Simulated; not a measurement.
# BN (P6_3/mmc): converging the G0W0 gap

How do accuracy and time trade against each other in G0W0 on BN (P6_3/mmc)?

Method: G0W0 on PBE, plane waves, PAW.

The database entry behind the starting cell differs from later determinations by our own check (about 0.3 % short, minor phase), so it need not match the best structure at ambient conditions.

## Step 1: Starting point

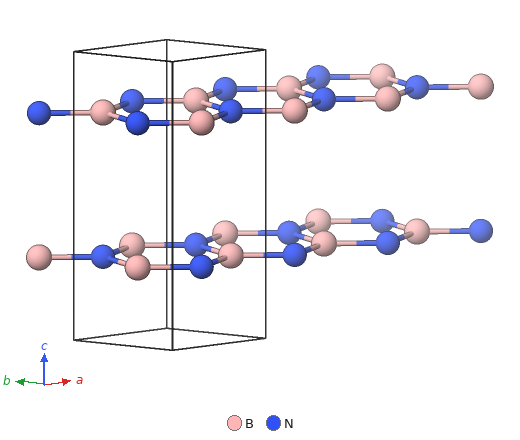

The cell as given, from a free direction (boron pink, nitrogen blue). 4×2×1 cells are drawn.

The cell and positions come from the Crystallography Open Database and are kept as given unless a step says otherwise. The default PAW set here is soft_2. Its files were made with PBE.

## Step 2: 37 empty bands, screening to 60 eV

G0W0 replaces the xc potential by the self-energy, built once from these orbitals. Only a window of levels is corrected, while the sums run over the empty bands that the input names.

File input.yaml:

```yaml
crystal:
  lattice:
    - [2.49824, 0.0, 0.0]
    - [-1.24912, 2.1635393048, 0.0]
    - [0.0, 0.0, 6.6357]
  atoms:
    - { symbol: B, position: [0.3333333333, 0.6666666667, 0.25] }
    - { symbol: B, position: [0.6666666667, 0.3333333333, 0.75] }
    - { symbol: "N", position: [0.3333333333, 0.6666666667, 0.75] }
    - { symbol: "N", position: [0.6666666667, 0.3333333333, 0.25] }
kpoints:
  mp_grid: { grid: [9, 9, 2] }
hamiltonian:
  xc: pbe
scf:
  occupations: { method: fixed }
gw:
  n_empty_bands: 37
  ecut_chi: 60
  qp_bands: [v2, c2]
  qp_kpoints: band_edges
  screening: { model: contour_deformation }
```

Command:

```console
> dft run input.yaml --threads 2 --pin off --max-ram 92160MiB --backend cuda --events-out ev --progress --plain --runs-dir out --devices 1 --max-vram 13GiB  # rebuilt from the run's record
```

Numbers of over 12 decimals in the logs are rounded to 6 here.

The log of the run:

```text
GPUs: using 1 of 1 available (devices: 1).
Engine: dft, x86_64-unknown-linux-gnu
Pseudopotentials: kind: paw
Pseudopotential: B, paw, valence charge 3, recommended cutoff 420 eV (normal), B.paw
Pseudopotential: N, paw, valence charge 5, recommended cutoff 420 eV (normal), N.paw
Functional definition: PBE
  parameter kappa = 0.804
  parameter beta = 0.066725
  exchange = pbe_x(kappa = kappa, mu = beta*pi^2/3)
  correlation = pbe_c(beta = beta)
device memory: the entry about to start is reckoned to put 0.4 GiB on a device that reports 53.1 GiB free (of which the cap on the GPU budget leaves the run 13.0 GiB)
GPU FFT provider: cuFFT
GPU libraries: cuBLAS 13.8.2, cuFFT 12.4.0, cuSOLVER 12.3.4
Crystal: 4 atoms, lattice volume = 35.866 Å³
Basis set: ecut = 420 eV, 689 PW (Γ)
Bands: 12, of which v1, the nominal top of the filled ones, is band 8 counted from 1 (7 counted from 0)
Symmetry: 24 space group operations
Space group: P63/mmc (ITA 194), of the structure as read, at distance tolerance 3.3e-5 Å
k-points: 24 of 162
Non-local potential: B, projectors of the file, l = 0: 2, l = 1: 2, l = 2: 1
Non-local potential: N, projectors of the file, l = 0: 2, l = 1: 2, l = 2: 1
PAW form: soft (Blöchl's): semilocal exchange-correlation on the pseudo side does not see the compensation charge
PAW one-centre angular grid: B, 110 points (default); XC on 64 Gauss nodes
PAW one-centre angular grid: N, 110 points (default); XC on 64 Gauss nodes
Initial density: superposition of atomic densities (neutral atoms: chi_scale 0, normalization atom), corrected by the library's trained network
Initial wavefunctions: pseudopotential atomic-orbital guess
GPU buffer pool allocated for 14580 grid points (all kernels)
GPU transforms: local potential and band sums: pruned to the plane-wave sphere, on 18×18×45
Functional: x = pbe(κ = 0.804, μ = 0.219515), c = pbe(β = 0.066725)
SCF iter   1: F=—  HF=-1084.799649 eV  |F-HF|=—  |Δ(HF+E_count)|=         —  Δρ=1.45e-3  dr2=1.94e-4  ethr=1.77e-3  ⟨swp⟩=5.0  Hψ=1591  notcnv=0  defer=43
preconditioner: auto → none  [insulator: Δε(μ)=4.408 eV  Ē_g=15.895 eV  n_scr=4 (ndim 8)  ℏωp=24.8 eV  f_vac=0.022  ε∞_Penn≈3.4]
SCF iter   2: F=—  HF=-1084.800701 eV  |F-HF|=—  |Δ(HF+E_count)|=   1.05e-3  Δρ=7.33e-4  dr2=3.89e-5  ethr=1.21e-6  ⟨swp⟩=2.1  Hψ=703  notcnv=0  defer=48
SCF iter   3: F=—  HF=-1084.801018 eV  |F-HF|=—  |Δ(HF+E_count)|=   3.17e-4  Δρ=3.18e-4  dr2=8.63e-6  ethr=2.43e-7  ⟨swp⟩=2.0  Hψ=520  notcnv=0  defer=44
iter 4 did not close the SCF: its close was put off for the readings that it lacked (scf_convergence_deferred on its scf_iter line)
SCF iter   4: F=-1084.801081 eV  HF=-1084.801081 eV  |F-HF|=3.20e-7  |Δ(HF+E_count)|=   6.29e-5  Δρ=2.23e-5  dr2=6.05e-8  ethr=5.40e-8  ⟨swp⟩=2.0  Hψ=495  notcnv=0  defer=48
iter 5 did not close the SCF: its close was put off for the readings that it lacked (scf_convergence_deferred on its scf_iter line)
SCF iter   5: F=-1084.801081 eV  HF=-1084.801081 eV  |F-HF|=8.45e-9  |Δ(HF+E_count)|=   3.45e-7  Δρ=4.39e-6  dr2=4.00e-9  ethr=3.78e-10  ⟨swp⟩=2.0  Hψ=478  notcnv=0  defer=48
SCF iter   6: F=-1084.801081 eV  HF=-1084.801081 eV  |F-HF|=2.02e-10  |Δ(HF+E_count)|=   1.04e-8  Δρ=6.21e-7  dr2=7.94e-11  ethr=2.50e-11  ⟨swp⟩=4.3  Hψ=1302  notcnv=0
SCF 1 converged in 6 iterations: F = -1084.801081 eV  dr2 = 7.94e-11
  greatest PAW one-centre occupation: 0.798 electrons in one spin orbital (limit 2), on the N atom at site 3 (counted from 0), in its partial waves of l = 0
device memory: the entry about to start is reckoned to put 0.5 GiB on a device that reports 53.2 GiB free (of which the cap on the GPU budget leaves the run 13.0 GiB)
NSCF: frozen V_eff on 24 k-points, pencils in batches of 32, up to order 48
the band table was solved once the SCF had ended and its energy, with any forces and stress, was formed, with the checks that follow a solve (1799 applications of the Hamiltonian). They found nothing against the state; the energy, forces and stress were not computed again (output.eigenvalues in the input reference)
device memory: the entry about to start is reckoned to put 0.8 GiB on a device that reports 53.1 GiB free (of which the cap on the GPU budget leaves the run 13.0 GiB)
NSCF: frozen V_eff on 24 k-points, pencils in batches of 32, up to order 200
G₀W₀ screening: q 1/24
[... further progress lines ...]
device memory: the entry about to start is reckoned to put 0.3 GiB on a device that reports 53.8 GiB free (of which the cap on the GPU budget leaves the run 13.0 GiB)
NSCF: frozen V_eff on 1 k-points
device memory: the entry about to start is reckoned to put 0.3 GiB on a device that reports 53.8 GiB free (of which the cap on the GPU budget leaves the run 13.0 GiB)
NSCF: frozen V_eff on 1 k-points
SCF converged after 6 iterations
Free energy (F): -1084.801081 eV
Harris-Foulkes:  -1084.801081 eV  (|F-HF|=2.02e-10)
Internal energy: -1084.801081 eV  (E = F + TS)
E sigma→0 (E₀):  -1084.801081 eV
Fermi energy:    4.793511 eV
--- Per-component energies (eV) ---
  E_band       = -37.438629
  E_kinetic    = 367.642756
  E_local      = -693.905714  (includes V_loc(G=0)·N_el)
  E_nonlocal   = 115.816858
  E_hartree    = 223.940394
  E_xc         = -184.632926
  E_vxc        = -229.082292  (∫ρ·V_xc dr)
  E_paw        = -413.731438  (= ΣΔE_a)
  E_vpaw       = -45.791354  (= ΣTr[D̂ρ^β])
  E_aug_tail   = 0.000198  (compensation charges beyond the density's cutoff)
  E_ewald      = -499.931209
  E_smearing   = -0.000000  (= −TS)
  E_closure    = 0.000000  (closes the sum)
  Σ components = -1084.801081   (vs F -1084.801081, Δ=0.00e0)
--- Band table (eV; the first three rows and the last of 24) ---
  k-point 0: bands = [... 4 lower, 3.4730, 3.4730, 3.5102, 3.5102, 10.0616, 15.1430, 16.4277, 16.4277]
  k-point 1: bands = [... 4 lower, 3.4911, 3.4911, 3.4911, 3.4911, 12.4367, 12.4367, 16.4884, 16.4884]
  k-point 2: bands = [... 4 lower, 2.5112, 2.5436, 3.0255, 3.0686, 10.4897, 14.9665, 16.1451, 16.4402]
  k-point 23: bands = [... 4 lower, -2.3634, -2.3634, 4.7935, 4.7935, 9.4569, 9.4569, 16.8384, 16.8384]
--- G₀W₀: contour deformation, 5 samples at zero and on the imaginary axis and 1 off it, 162 q-points, 37 empty bands' worth ---
  eigenvalues of the whole cell's RPA ε∞ on this k-mesh (on a slab, of 1 + 4πα/V) = 2.5396, 4.5898, 4.5898; static W/v taken at q = 0 is 0.283148
  bands read: the sum over 45 bands ends inside a degenerate multiplet in 13 slots, whose members it reads at an even weight; the widest, k=1: bands 45 to 48 (counted from 1) at 1/4 each
  gw.qp_kpoints: band_edges: 13 of 24 stored k-points solved, in 2 passes; an edge of the gap read off the rows below is read off those points alone
    valence top: of the k-points left out ik 18 came nearest to being solved in a further pass, in band 8 (counted from 1, as in the quasiparticle table): it holds the edge there only if its correction is more favourable than any solved in that band by at least 1.023 eV; those differ by 0.228 eV
    conduction bottom: of the k-points left out ik 15 came nearest to being solved in a further pass, in band 9 (counted from 1, as in the quasiparticle table): it holds the edge there only if its correction is more favourable than any solved in that band by at least 0.898 eV; those differ by 0.870 eV
    ik  band        ε_KS         Σx   Σc(E_QP)       V_xc       Z   E_QP_lin       E_QP  E_QP is
     0     7      3.5102   -23.6743     4.0193   -19.2429  0.8006     3.0963     3.0981  root
     0     8      3.5102   -23.6743     4.0193   -19.2429  0.8006     3.0963     3.0981  root
     0     9     10.0616    -4.9461    -3.8183    -9.1704  0.8411    10.4691    10.4677  root
     0    10     15.1430    -7.8256    -5.0550   -14.3929  0.7648    16.7186    16.6553  root
     1     7      3.4911   -23.6605     4.0242   -19.2203  0.8005     3.0732     3.0750  root
     1     8      3.4911   -23.6605     4.0242   -19.2203  0.8005     3.0732     3.0750  root
     1     9     12.4367    -6.3642    -4.1718   -11.4058  0.8186    13.3159    13.3065  root
     1    10     12.4367    -6.3642    -4.1718   -11.4058  0.8186    13.3159    13.3065  root
     2     7      3.0255   -23.5284     4.1044   -18.9557  0.7972     2.5548     2.5572  root
     2     8      3.0686   -23.5664     4.0955   -19.0137  0.7974     2.6093     2.6116  root
     2     9     10.4897    -4.9175    -3.8346    -9.1886  0.8395    10.9279    10.9262  root
     2    10     14.9665    -8.1065    -5.0812   -14.7637  0.7613    16.6084    16.5425  root
     3     7      3.0470   -23.5476     4.1003   -18.9845  0.7973     2.5819     2.5842  root
     3     8      3.0470   -23.5476     4.1003   -18.9845  0.7973     2.5819     2.5842  root
     3     9     12.7315    -6.4479    -4.1907   -11.5646  0.8156    13.6689    13.6576  root
     3    10     12.7315    -6.4479    -4.1907   -11.5646  0.8156    13.6689    13.6576  root
     8     7      2.9956   -18.9081     3.2693   -14.9382  0.7827     2.2881     2.2950  root
     8     8      4.2074   -20.5431     3.2405   -16.8671  0.7889     3.7698     3.7720  root
     8     9      9.4590    -6.0319    -4.0004   -11.1129  0.8219    10.5515    10.5397  root
     8    10     10.7736    -7.8129    -4.2072   -13.4862  0.8041    12.2684    12.2397  root
     9     7      3.5979   -19.6485     3.2298   -15.8421  0.7866     3.0170     3.0212  root
     9     8      3.5979   -19.6485     3.2298   -15.8421  0.7866     3.0170     3.0212  root
     9     9      9.9116    -6.7617    -3.9861   -11.9420  0.8170    11.1214    11.1058  root
     9    10      9.9116    -6.7617    -3.9861   -11.9420  0.8170    11.1214    11.1058  root
[...]
22     7      4.7139   -20.3287     3.0262   -16.9312  0.7944     4.3412     4.3426  root
    22     8      4.7139   -20.3287     3.0262   -16.9312  0.7944     4.3412     4.3426  root
    22     9      9.6723    -6.6196    -4.2007   -12.0962  0.8122    10.9665    10.9483  root
    22    10      9.6723    -6.6196    -4.2007   -12.0962  0.8122    10.9665    10.9483  root
    23     7      4.7935   -20.6259     3.0661   -17.2111  0.7942     4.4435     4.4447  root
    23     8      4.7935   -20.6259     3.0661   -17.2111  0.7942     4.4435     4.4447  root
    23     9      9.4569    -6.1903    -4.1775   -11.5679  0.8156    10.6724    10.6570  root
    23    10      9.4569    -6.1903    -4.1775   -11.5679  0.8156    10.6724    10.6570  root
```

It took 9.5 s on 1 × NVIDIA H100 80GB HBM3 (shared by 6 runs) with 2 threads of AMD EPYC 7R13 (Zen 3), shared host; peak memory 1 GiB; 12 s of CPU time.

This step gave:

| Item | Value |
| --- | --- |
| bands summed | 45 |
| RPA ε∞ on this mesh (eigenvalues) | 2.540, 4.590, 4.590 |
| plane waves in the screening matrix | 39 |
| q-points in the mesh | 162 |
| G0W0 gap on the mesh | 5.827 eV |
| k of the valence top | 0.3333, 0.3333, -0.5 |
| k of the conduction bottom | 0.1111, 0.4444, 0 |
| starting gap on the mesh | 4.413 eV |
| Z at the valence top | 0.7942 |
| Z at the conduction bottom | 0.8229 |
| least direct G0W0 gap on the computed points | 6.179 eV |

The gap on the mesh goes from 4.41 eV to 5.83 eV, a correction of +1.41 eV. Between the two edge states, bare exchange in place of the xc potential would open the gap by 8.50 eV, and correlation takes back 7.08 eV.

## Step 3: 107 empty bands, screening to 120 eV

Bands and screening cutoff are moved together, since each hides the error of the other.

input.yaml, as its differences from that of step 2:

```diff
@@ -17,4 +17,4 @@
 gw:
-  n_empty_bands: 37
-  ecut_chi: 60
+  n_empty_bands: 107
+  ecut_chi: 120
   qp_bands: [v2, c2]
```

The log of the run:

```text
GPUs: using 1 of 1 available (devices: 1).
[...]
GPU FFT provider: cuFFT
GPU libraries: cuBLAS 13.8.2, cuFFT 12.4.0, cuSOLVER 12.3.4
Crystal: 4 atoms, lattice volume = 35.866 Å³
Basis set: ecut = 420 eV, 689 PW (Γ)
Bands: 12, of which v1, the nominal top of the filled ones, is band 8 counted from 1 (7 counted from 0)
Symmetry: 24 space group operations
[...]
k-points: 24 of 162
[...]
GPU buffer pool allocated for 14580 grid points (all kernels)
[...]
SCF iter   1: F=—  HF=-1084.799649 eV  |F-HF|=—  |Δ(HF+E_count)|=         —  Δρ=1.45e-3  dr2=1.94e-4  ethr=1.77e-3  ⟨swp⟩=5.0  Hψ=1591  notcnv=0  defer=43
[...]
SCF iter   6: F=-1084.801081 eV  HF=-1084.801081 eV  |F-HF|=2.02e-10  |Δ(HF+E_count)|=   1.04e-8  Δρ=6.21e-7  dr2=7.94e-11  ethr=2.50e-11  ⟨swp⟩=4.3  Hψ=1302  notcnv=0
SCF 1 converged in 6 iterations: F = -1084.801081 eV  dr2 = 7.94e-11
[...]
NSCF: frozen V_eff on 24 k-points, pencils in batches of 32, up to order 48
[...]
NSCF: frozen V_eff on 24 k-points
G₀W₀ screening: q 1/24
[... further progress lines ...]
[...]
SCF converged after 6 iterations
Free energy (F): -1084.801081 eV
[...]
Internal energy: -1084.801081 eV  (E = F + TS)
E sigma→0 (E₀):  -1084.801081 eV
Fermi energy:    4.793511 eV
[...]
--- Band table (eV; the first three rows and the last of 24) ---
  k-point 0: bands = [... 4 lower, 3.4730, 3.4730, 3.5102, 3.5102, 10.0616, 15.1430, 16.4277, 16.4277]
  k-point 1: bands = [... 4 lower, 3.4911, 3.4911, 3.4911, 3.4911, 12.4367, 12.4367, 16.4884, 16.4884]
  k-point 2: bands = [... 4 lower, 2.5112, 2.5436, 3.0255, 3.0686, 10.4897, 14.9665, 16.1451, 16.4402]
  k-point 23: bands = [... 4 lower, -2.3634, -2.3634, 4.7935, 4.7935, 9.4569, 9.4569, 16.8384, 16.8384]
[...]
0     7      3.5102   -23.6743     3.4540   -19.2429  0.7956     2.5227     2.5328  root
     0     8      3.5102   -23.6743     3.4540   -19.2429  0.7956     2.5227     2.5328  root
     0     9     10.0616    -4.9461    -3.9388    -9.1704  0.8390    10.3479    10.3472  root
     0    10     15.1430    -7.8256    -5.4994   -14.3929  0.7589    16.2398    16.2109  root
     1     7      3.4911   -23.6605     3.4593   -19.2203  0.7955     2.4999     2.5101  root
     1     8      3.4911   -23.6605     3.4593   -19.2203  0.7955     2.4999     2.5101  root
     1     9     12.4367    -6.3642    -4.4106   -11.4058  0.8146    13.0725    13.0677  root
     1    10     12.4367    -6.3642    -4.4106   -11.4058  0.8146    13.0725    13.0677  root
[...]
23     7      4.7935   -20.6259     2.6299   -17.2111  0.7851     4.0020     4.0086  root
    23     8      4.7935   -20.6259     2.6299   -17.2111  0.7851     4.0020     4.0086  root
    23     9      9.4569    -6.1903    -4.5527   -11.5679  0.8106    10.2888    10.2818  root
    23    10      9.4569    -6.1903    -4.5527   -11.5679  0.8106    10.2888    10.2818  root
```

The job ended after 15 s (1 × NVIDIA H100 80GB HBM3 (shared by 6 runs) with 2 threads; peak memory 1.1 GiB; 22 s of CPU time).

Numbers from this step:

* bands summed: 115
* RPA ε∞ on this mesh (eigenvalues): 2.533, 4.558, 4.558
* plane waves in the screening matrix: 107
* q-points in the mesh: 162
* G0W0 gap on the mesh: 5.919 eV
* k of the valence top: 0.3333, 0.3333, -0.5
* k of the conduction bottom: 0.1111, 0.4444, 0
* starting gap on the mesh: 4.413 eV
* Z at the valence top: 0.7851
* Z at the conduction bottom: 0.8185
* least direct G0W0 gap on the computed points: 6.258 eV

Against the run with 9×9×2 mesh, 37 empty bands, screening to 60 eV, the gap moves by +0.09 eV.

## Step 4: 230 empty bands, screening to 200 eV

input.yaml, as its differences from that of step 3:

```diff
@@ -17,4 +17,4 @@
 gw:
-  n_empty_bands: 107
-  ecut_chi: 120
+  n_empty_bands: 230
+  ecut_chi: 200.0
   qp_bands: [v2, c2]
```

The log of the run:

```text
GPUs: using 1 of 1 available (devices: 1).
[...]
GPU FFT provider: cuFFT
GPU libraries: cuBLAS 13.8.2, cuFFT 12.4.0, cuSOLVER 12.3.4
Crystal: 4 atoms, lattice volume = 35.866 Å³
Basis set: ecut = 420 eV, 689 PW (Γ)
Bands: 12, of which v1, the nominal top of the filled ones, is band 8 counted from 1 (7 counted from 0)
Symmetry: 24 space group operations
[...]
k-points: 24 of 162
[...]
1    10     12.4367    -6.3642    -4.5540   -11.4058  0.8126    12.9271    12.9244  root
[...]
23     7      4.7935   -20.6259     2.3886   -17.2111  0.7810     3.7555     3.7673  root
    23     8      4.7935   -20.6259     2.3886   -17.2111  0.7810     3.7555     3.7673  root
    23     9      9.4569    -6.1903    -4.6552   -11.5679  0.8097    10.1847    10.1793  root
    23    10      9.4569    -6.1903    -4.6552   -11.5679  0.8097    10.1847    10.1793  root
[key lines of the parts left out:]
SCF converged after 6 iterations
Free energy (F): -1084.801081 eV
Fermi energy:    4.793511 eV
```

The job ended after 17 s (1 × NVIDIA H100 80GB HBM3 (shared by 6 runs) with 2 threads; peak memory 1.3 GiB; 22 s of CPU time).

This step gave:

```
bands summed                                 : 238
RPA ε∞ on this mesh (eigenvalues)            : 2.531, 4.531, 4.531
plane waves in the screening matrix          : 225
G0W0 gap on the mesh                         : 6.066 eV
k of the valence top                         : 0.3333, 0.3333, -0.5
k of the conduction bottom                   : 0.1111, 0.4444, 0
starting gap on the mesh                     : 4.413 eV
least direct G0W0 gap on the computed points : 6.398 eV
```

Against the run with 9×9×2 mesh, 107 empty bands, screening to 120 eV, the gap moves by +0.15 eV.

## Step 5: Changing the k mesh: 6×6×2 mesh, 107 empty bands, screening to 120 eV

Only the mesh changes. It samples the long-range screening, which converges on its own terms. Bands and cutoff differ from the step before, so it is read against an earlier run that matches them.

input.yaml, as its differences from that of step 4:

```diff
@@ -11,3 +11,3 @@
 kpoints:
-  mp_grid: { grid: [9, 9, 2] }
+  mp_grid: { grid: [6, 6, 2] }
 hamiltonian:
@@ -17,4 +17,4 @@
 gw:
-  n_empty_bands: 230
-  ecut_chi: 200.0
+  n_empty_bands: 107
+  ecut_chi: 120
   qp_bands: [v2, c2]
```

The log of the run:

```text
GPUs: using 1 of 1 available (devices: 1).
[...]
GPU FFT provider: cuFFT
GPU libraries: cuBLAS 13.8.2, cuFFT 12.4.0, cuSOLVER 12.3.4
Crystal: 4 atoms, lattice volume = 35.866 Å³
Basis set: ecut = 420 eV, 689 PW (Γ)
Bands: 12, of which v1, the nominal top of the filled ones, is band 8 counted from 1 (7 counted from 0)
Symmetry: 24 space group operations
[...]
k-points: 14 of 72
[...]
1    10     12.4367    -6.3583    -4.4210   -11.4058  0.8140    13.0679    13.0632  root
[...]
13     7      4.7933   -20.6779     2.6720   -17.2107  0.7844     3.9913     3.9982  root
    13     8      4.7933   -20.6779     2.6720   -17.2107  0.7844     3.9913     3.9982  root
    13     9      9.4570    -6.1445    -4.5903   -11.5681  0.8100    10.2976    10.2903  root
    13    10      9.4570    -6.1445    -4.5903   -11.5681  0.8100    10.2976    10.2903  root
[key lines of the parts left out:]
SCF converged after 6 iterations
Free energy (F): -1084.800582 eV
Fermi energy:    4.793338 eV
```

Elapsed: 6.7 s, on 1 × NVIDIA H100 80GB HBM3 (shared by 6 runs) with 2 threads; peak memory 1 GiB.

This step gave:

- bands summed: 115
- RPA ε∞ on this mesh (eigenvalues): 2.535, 4.543, 4.543
- plane waves in the screening matrix: 107
- G0W0 gap on the mesh: 5.786 eV
- k of the valence top: 0.3333, 0.3333, -0.5
- k of the conduction bottom: 0, -0.5, 0
- starting gap on the mesh: 4.295 eV
- least direct G0W0 gap on the computed points: 6.269 eV

Against the run with 9×9×2 mesh, 107 empty bands, screening to 120 eV, the gap moves by −0.13 eV, while the start moved by −0.12 eV. A band edge is found at another k point on this mesh.

(Continued in part 2 of 2.)

[Paths, hosts, dates, memory and timing lines, banners, echoed tables and standing remarks are left out of the program output.]

[Logs are printed without paths, hosts, clocks, repeated set-up lines and the standing remarks that a program may print on its own settings, such as how far it seeks lower states.]

[Runs of the session that timed out or met a known fault of the program may be left out.]

[Cells called generated may have been cut or substituted from an entry of the Crystallography Open Database or the Materials Project.]

[Hosts, paths, dates, database ids (printed as entryN), source tags and the programs' standing remarks are cut or masked in the printed files.]
